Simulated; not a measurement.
# Se_C in SiC (F-43m), charge 0, part 2 of 2

One charge state (0) of a substitutional impurity in SiC (F-43m), run in a cell of 54 host atoms with 1 C taken out and 1 Se put in.

Plane-wave PAW DFT, r2SCAN; relaxation and single points of a defect supercell.

So far: The starting structure; Geometry, r2SCAN.

## 2. Geometry, r2SCAN (continued)

Level of this step: plane-wave PAW DFT, r2SCAN; relaxation of all atoms of a defect supercell; PAW set soft_1.

Step by step:

```csv
step,energy less that of the first step (eV),largest force component (eV/Å)
1,0.0000,8.6378
2,-6.9634,3.4653
3,-8.9237,0.6464
4,-9.0139,0.3090
5,-9.0413,0.2351
6,-9.0500,0.0827
7,-9.0516,0.0355
8,-9.0519,0.0153
9,-9.0521,0.0132
10,-9.0521,0.0044
11,-9.0521,0.0021
```

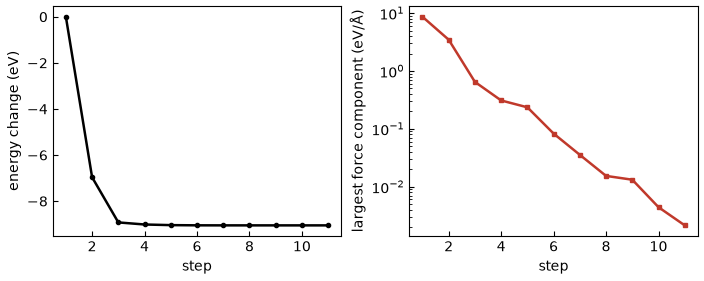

Energy and largest force along the relaxation.

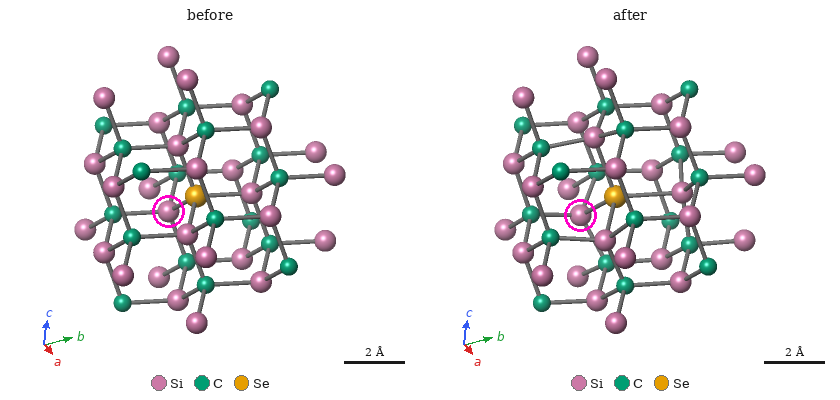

Before and after: the atoms that start within 5 Å of the centre. Si27, which moves most, is ringed if it is among them.

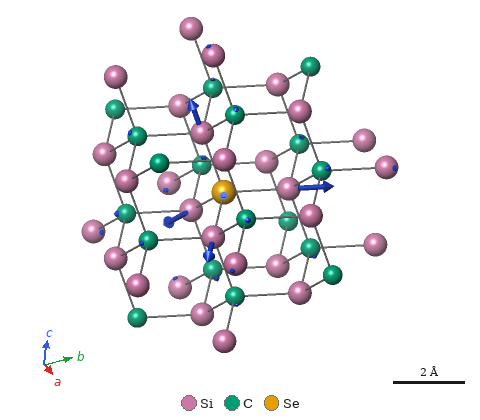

Displacements in the relaxation from the typed sites near the centre, exaggerated, the mean shift taken out; the longest in the cell stands for 0.48 Å.

The atoms that moved most (Å, from the sites as typed, ahead of the random displacement, the mean shift of all atoms taken out):

```csv
atom,dx,dy,dz,length
Si27,-0.277,-0.273,-0.277,0.477
Si33,0.225,-0.216,0.225,0.385
Si29,0.177,0.182,-0.171,0.306
Si45,-0.171,0.182,0.177,0.306
Se28,-0.019,-0.056,-0.019,0.062
C26,-0.029,-0.027,0.037,0.054
C10,0.037,-0.027,-0.029,0.054
C22,-0.028,0.036,-0.028,0.053
```

The largest force component ends at 0.0021 eV/Å, within the tolerance of 0.02 eV/Å. The energy fell by 9.05 eV, counted from the randomly displaced start.

Neighbours of Se28 at the end:

```csv
atom,distance (Å)
Si29,2.226
Si45,2.226
Si33,2.262
Si27,2.309
C10,3.067
C26,3.067
C16,3.091
C32,3.091
C22,3.095
C12,3.110
C44,3.111
C24,3.141
C40,3.141
C34,3.149
```

## 3. Single point on the relaxed structure

This run also reports how far each state near the gap is spread, and the spin density at the nuclei.

Input file q0_M2.point/input.yaml:

```yaml
crystal:
  checkpoint: "../q0_M2.relax.run"
  host: checkpoint
basis:
  ecutwfc: 500
  xc_grid: 2
hamiltonian:
  xc: r2scan
  pseudopotentials: { kind: paw, paw: { folder: soft_1 } }
kpoints:
  mp_grid: { grid: [2, 2, 2], shift: [0.5, 0.5, 0.5] }
magnetization:
  spin_polarized: true
  initial_magnetization: 2
  spin_locking: { lock_magnetization: hard }
scf:
  occupations: { method: fixed }
  max_iter: 60
output:
  forces: true
  eigenvalues: true
  charged_corrections:
    epsilon: 7.06
    static_epsilon: 10.43
    defect_position: [0.416667, 0.416667, 0.416667]
  eigenstates: { localisation: true }
  populations: true
  efg: {}
  band_densities: [{ bands: [v1, v1] }, { bands: [c1, c1] }]
  write_density: true
  write_potential: true
  volumetric_format: npy
  elf: true
checkpoint:
  read: "../q0_M2.relax.run"
  write: "../q0_M2.point.run"
  compress: false
  write_wavefunctions: false
  write_every: 100000
```

On the command line:

```bash
> dft run input.yaml --threads 4 --pin off --max-ram 7536MiB --backend cpu --events-out ev --progress --plain --runs-dir out
```

Numbers of over 12 decimals in the logs are rounded to 6 here.

The program printed:

```text
[...]
crystal.checkpoint: the structure is that of <dir>, a `relax` run, at its step 11: its result, under r2scan at a charge of 0 e; 54 atoms read, 0 with a starting moment; crystal.structure_sha256 for this input is
[...]
Crystal: 54 atoms, lattice volume = 558.142 Å³
Basis set: ecut = 500 eV, 14163 PW (Γ), exchange–correlation on 144×144×144 points (8 copies of the dense FFT grid, shifted against one another)
Bands: 169, of which v1, the nominal top of the filled ones, is band 114 counted from 1 (113 counted from 0)
Symmetry: 1 space group operations
[...]
k-points: 4 of 8 (time reversal used)
[...]
Stability of the state it starts from, as read at its close in the collinear treatment: not read, because the mixer in use, unlike msr1, does not test its closes by its own steps (another_mixer); its run was given moments
Starting moments: Σ|m| = 2 μB on 54 of 54 sites; this step starts from the density that it was given
[...]
SCF iter   1: F=—  HF=-29287.001783 eV  |F-HF|=—  |Δ(HF+E_count)|=         —  Δρ=8.17e-7 (↑8.17e-7 ↓7.91e-7)  dr2=1.58e-8  dr2_τ=3.81e-11  dr2_m=1.06e-11  M=2.000 μB ∫|m|=2.070 μB  β_m=1.20  ethr=2.19e-11  ⟨swp⟩=3.5  Hψ=3183  notcnv=0
[...]
SCF iter   2: F=-29287.001783 eV  HF=-29287.001783 eV  |F-HF|=9.53e-10  |Δ(HF+E_count)|=   1.43e-9  Δρ=6.37e-7 (↑6.37e-7 ↓6.25e-7)  dr2=8.78e-9  dr2_τ=2.26e-11  dr2_m=5.18e-12  M=2.000 μB ∫|m|=2.070 μB  ethr=6.92e-12  ⟨swp⟩=7.0  Hψ=5958  notcnv=0
SCF 1 converged in 2 iterations: F = -29287.001783 eV  dr2 = 8.78e-9
[...]
this state was not tested for a lower state beside it, because the mixer in use, unlike msr1, does not test its closes by its own steps (another_mixer; see scf.mixing.algorithm and scf.lower_state_search)
SCF converged after 2 iterations
Magnetization: 2.0000 μB (115.0000 up, 113.0000 down)
Absolute magnetization: 2.0713 μB (∫|ρ↑−ρ↓|, with the PAW one-centre terms)
[...]
Per-site moments (μB) at R_I (Å): [(0.00444582, 0.777343), (0.00539993, 0.776617), (0.010309, 0.769441), [... 51 left out ...]
Free energy (F): -29287.001783 eV
[...]
Internal energy: -29287.001783 eV  (E = F + TS)
E sigma→0 (E₀):  -29287.001783 eV
Fermi energy:    12.059498 (↑ 12.342117, ↓ 9.579604) eV
[...]
--- Forces (eV/Å), atoms counted from 1 ---
  atom   1  Si     0.00111657     0.00009533    -0.00139097
  atom   2  C      0.00010697    -0.00008900     0.00025219
  [... 9 atoms left out ...]
  atom  12  C      0.00100648    -0.00031304    -0.00077779
  [... 3 atoms left out ...]
  atom  16  C      0.00024656    -0.00043975     0.00023872
  [... 10 atoms left out ...]
  atom  27  Si    -0.00027321     0.00011190     0.00134596
  atom  28  Se    -0.00069689     0.00159590     0.00217500
  atom  29  Si    -0.00106899     0.00001775     0.00184417
  atom  30  C     -0.00036558    -0.00006046     0.00083904
  [... 1 atom left out ...]
  atom  32  C      0.00016310    -0.00017385     0.00064429
  atom  33  Si    -0.00157348     0.00085314     0.00036759
  atom  34  C     -0.00074677     0.00015922    -0.00015754
  [... 10 atoms left out ...]
  atom  45  Si     0.00006298    -0.00083104     0.00034251
  [... 9 atoms left out ...]
  max |Σ_I F_I| component: 4.83e-3 eV/Å
--- PAW observables at the nuclei: V_zz in 10²¹ V/m², potentials from the cell's mean, atoms counted from 1 ---
  [... 22 lines on atoms farther from the defect left out ...]
  atom  12  C  V_zz =    +0.551267   η = 0.7272   by run symmetry: allowed
            electrostatic potential = -418.883960 V   contact ρ = 865.577034 e/Å³   contact ρ_s (e/Å³): all electrons +0.120971, valence +0.111829
  [... 6 lines on atoms farther from the defect left out ...]
  atom  16  C  V_zz =    +0.628039   η = 0.7223   by run symmetry: allowed
[...]
atom  27  Si V_zz =    +5.424592   η = 0.0456   by run symmetry: allowed
[...]
atom  28  Se V_zz =    -4.455520   η = 0.4382   by run symmetry: allowed
[...]
atom  29  Si V_zz =    +6.769992   η = 0.0497   by run symmetry: allowed
[...]
atom  30  C  V_zz =    +0.535367   η = 0.6556   by run symmetry: allowed
[...]
atom  32  C  V_zz =    +0.627944   η = 0.7214   by run symmetry: allowed
[...]
atom  33  Si V_zz =    +6.404370   η = 0.0617   by run symmetry: allowed
[...]
atom  34  C  V_zz =    +0.643364   η = 0.6404   by run symmetry: allowed
[...]
atom  45  Si V_zz =    +6.768877   η = 0.0500   by run symmetry: allowed
[...]
--- Band table (eV; the first three rows and the last of 8) ---
[...]
[... further k-points left out ...]
--- Löwdin populations: 54 sites ---
  site symbol       q [e]    m [muB]
     0     Si      2.9539     0.0232
     1      C      4.9777     0.0131
  [... 9 atoms left out ...]
    11      C      4.9806     0.0058
  [... 3 atoms left out ...]
    15      C      4.9837     0.0161
  [... 10 atoms left out ...]
    26     Si      3.1004     0.2316
    27     Se     15.8976     0.0530
    28     Si      3.0353     0.0454
    29      C      4.9834     0.0212
  [... 1 atom left out ...]
    31      C      4.9837     0.0161
    32     Si      3.0652     0.1311
    33      C      4.9848     0.0265
  [... 10 atoms left out ...]
    44     Si      3.0353     0.0454
  [... 9 atoms left out ...]
  spilling = 0.010935 (of n_electrons = 228.000000)
--- Band densities, each state counted as filled ---
  window                                       electrons  max residual (eV)  cut levels
  bands: [v1, v1]                    1.000000 + 1.000000             1.2e-5           0
  bands: [c1, c1]                    1.000000 + 1.000000             2.5e-5           0
```

Wall time 57 s (4 threads of Arm Neoverse V1, shared host); peak memory 2.8 GiB.

States next to the filling edge at the first k-point, on the run's own zero (eigenstates.tsv). The participation number counts the atoms that a state is spread over, of 54; bands count from 0.

```csv
spin,band,energy (eV),occupation,participation,largest share on,share
down,107,8.861,1.00,36.3,C42,0.06
down,108,8.940,1.00,38.3,C22,0.06
down,109,9.050,1.00,41.3,C36,0.04
down,110,9.069,1.00,39.0,C48,0.04
down,111,9.568,1.00,40.5,C4,0.03
down,112,9.580,1.00,40.2,C34,0.04
down,113,12.166,0.00,39.6,Si27,0.07
down,114,12.467,0.00,44.4,Si33,0.05
down,115,12.505,0.00,45.2,Si7,0.04
down,116,13.123,0.00,45.4,Si33,0.04
down,117,13.220,0.00,43.6,Si33,0.05
up,109,9.027,1.00,41.1,C36,0.04
up,110,9.043,1.00,38.9,C48,0.05
up,111,9.541,1.00,40.6,C42,0.03
up,112,9.550,1.00,40.3,Se28,0.03
up,113,11.390,1.00,23.7,Si27,0.14
up,114,12.054,1.00,29.4,Si33,0.11
up,115,12.361,0.00,43.9,Si7,0.05
up,116,12.654,0.00,39.3,Si29,0.06
up,117,13.043,0.00,45.1,Se28,0.04
up,118,13.128,0.00,43.4,Si29,0.05
up,119,13.194,0.00,44.8,Si45,0.04
```

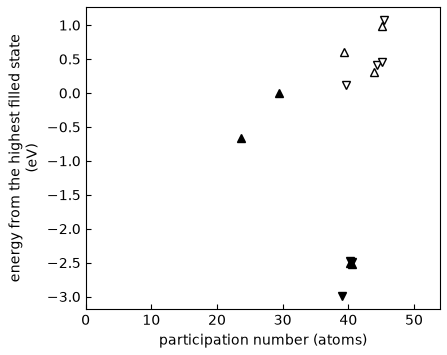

States next to the filling edge at the first k-point: energy against spread. Filled marks are occupied, open marks empty; triangles up and down are the spins.

Under r2SCAN at the first k-point of a 2×2×2 shifted mesh, the highest filled state is spin up, spread over 29 of 54 atoms, and the lowest empty one, 0.11 eV above it, is spin down, spread over 40 of 54 atoms.

Valence electrons by atom (Löwdin), nearest atoms first, with the excess over far atoms of the same element, which can also hold differences between inequivalent host sites (the log counts sites from 0):

```csv
atom,distance from the centre (Å),electrons,excess
Se28,0.06,15.898,-
Si29,2.19,3.035,0.078
Si45,2.20,3.035,0.078
Si33,2.26,3.065,0.108
Si27,2.37,3.100,0.143
C12,3.10,4.981,0.004
C16,3.11,4.984,0.007
C30,3.11,4.983,0.006
```

The largest moments in the atoms' spheres: Si27 0.05, Si33 0.02, Se28 0.02, C10 0.02, C26 0.02, C22 0.02 μB.

Isotropic hyperfine couplings from the contact spin densities (Fermi contact term with core polarisation, no dipolar part), the largest:

```csv
atom,isotope,distance from the centre (Å),contact spin density (e/Å³),A (MHz)
Se28,77Se,0.06,3.07,194.8
Si27,29Si,2.37,0.523,-34.5
C22,13C,3.13,0.340,28.4
C10,13C,3.12,0.327,27.3
C26,13C,3.13,0.327,27.2
C34,13C,3.11,0.294,24.5
C4,13C,5.32,0.258,21.5
C20,13C,5.33,0.258,21.5
C8,13C,5.32,0.251,20.9
C16,13C,3.11,0.231,19.2
```

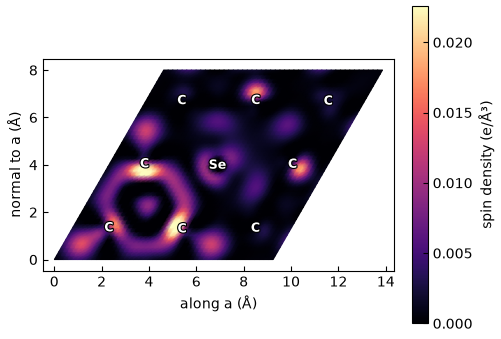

Spin density in the ac plane at fractional y = 0.417, through the centre, with atoms of C and Se within 0.45 Å of it.

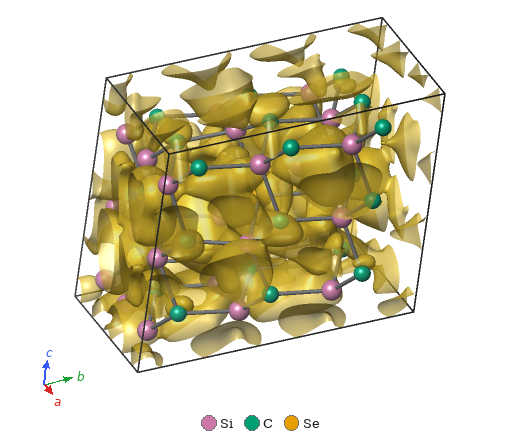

Surface of spin density = 0.004 e/Å³, which holds about 70 % of the integral of its size.

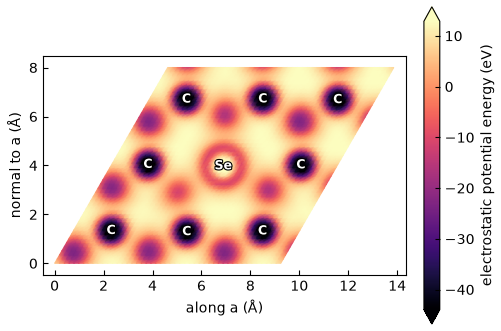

Electrostatic potential energy in the ac plane at fractional y = 0.417, through the centre, with atoms of C and Se within 0.45 Å of it. With pseudopotentials it is smooth inside the atoms' cores, unlike the true potential.

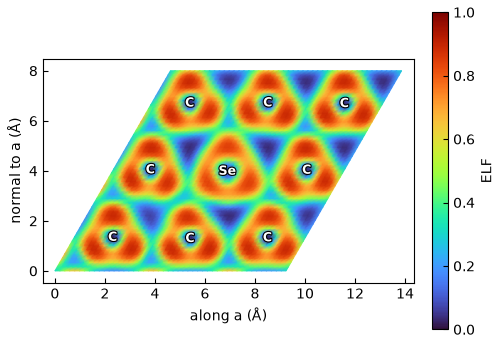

ELF in the ac plane at fractional y = 0.417, through the centre, with atoms of C and Se within 0.45 Å of it. It is the smooth field of the valence electrons, not physical close to the nuclei.

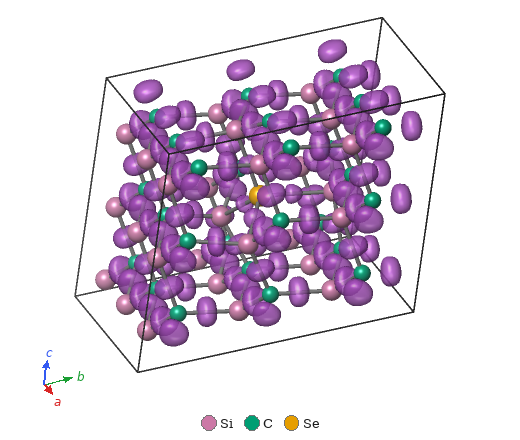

Surface of ELF = 0.85.

From the caveats of place-levels on the r2SCAN run of this state at a 2×2×2 shifted mesh, each cut to its opening words:

- charge 0 (2 μB): its moments are held at its close (magnetization.spin_locking), by a field of 0.283 eV a Bohr magneton, and its energy and levels are of the state that this [...]
- charge 0 (2 μB): flagged: stability check not made

## 4. What came out

| Property | Result |
| --- | --- |
| charge | 0 |
| total moment | 2.00 μB, locked in the input |
| energy over the lowest state of this charge, uncorrected | 0.67 eV |
| energy gained in the first finished relaxation of this state as set up | 9.05 eV, from the randomly displaced start |
| largest displacement from the ideal sites | 0.48 Å |
| neighbours of Se28 | Si 2.23, Si 2.23, Si 2.26, Si 2.31, C 3.07, C 3.07, C 3.09, C 3.09, C 3.09, C 3.11, C 3.11 Å |
| move of Se28 off its site | 0.06 Å |
| highest filled state at the first k-point | spin up, spread over 29 of 54 atoms |
| lowest empty state at the first k-point | 0.11 eV above it, spin down, spread over 40 of 54 atoms |

**Reading.** At charge 0 the cell relaxes by 9.05 eV from its start (a figure that depends in part on that start) in its first finished relaxation; after the last one (r2SCAN) atoms stand up to 0.48 Å from the ideal sites; at the first k-point the highest filled state is spread over 29 of 54 atoms and the lowest empty one lies 0.11 eV above it. place-levels (r2SCAN) holds charge 0 at 0 μB (lowest) and 2 μB (0.67 eV over the lowest), and puts (+1/0) at 1.79 eV (with band filling) and (0/−1) at 1.87 eV (with band filling) above the valence top, with a gap of 1.71 eV. Another run of this charge, with another spin or start, lies 0.67 eV lower under r2SCAN at a 2×2×2 shifted mesh, so this is not the ground state. The energy fell by 9.052 eV from the randomly displaced start; against the sites as typed, Si27 ends farthest off, by 0.48 Å, once the mean shift is taken out. Under r2SCAN the spin or a carrier reads as spread out; as far as it is, those hyperfine couplings shrink as the cell grows and aren't those of a centre alone. Limits: r2SCAN makes the gap too small and tends to spread out bound carriers.

[Logs are printed without paths, hosts, clocks, repeated set-up lines and the standing remarks that a program may print on its own settings, such as how far it seeks lower states.]

[Hosts, paths, dates, database ids (printed as entryN), source tags and the programs' standing remarks are cut or masked in the printed files.]

[A defect's name tells the site on which it was built; relaxed atoms can leave that site.]

[For some hosts the program warned that the k-mesh of the response run may be too coarse for force constants and the static dielectric constant; such warnings are not shown here.]
